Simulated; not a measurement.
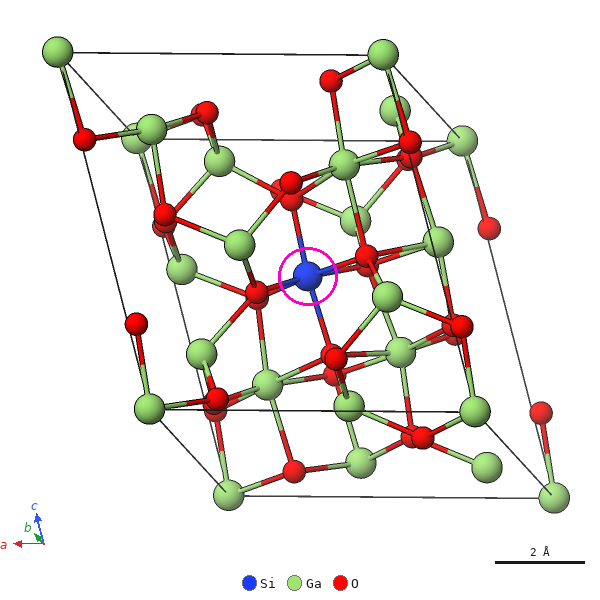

The crystal in a ball-and-stick representation, seen from a general direction. The parallelepiped is the supercell. The host is Ga$_{2}$O$_{3}$, in a cell of 40 sites, and the cell is neutral. A ring marks the defect's site.

Which defect is modelled here, and what are its neighbours?

Silicon on a gallium site (a substitutional impurity). It is bonded to six O in a distorted octahedral arrangement at about 1.8 to 1.9 Å.

Calculation details: unnamed code, DFT LDA, scalar-relativistic, plane waves, PAW; plane-wave cutoff 420 eV, the zone sampled with 2×2×2 points, Gaussian smearing of 0.01 eV, collinear spins.

Does the defect leave unpaired spin?

No net moment in this solution; with an odd number of electrons that comes from partly filled bands.

The atoms were relaxed in the host's cell with DFT LDA, scalar-relativistic, plane waves, PAW.

The LDA relaxation behind this (40 atoms in its input) needed 12 min of wall time on 4 threads of AMD EPYC (Zen 3), with a peak memory of 2 GiB. The machine was shared, and the program was a development build.
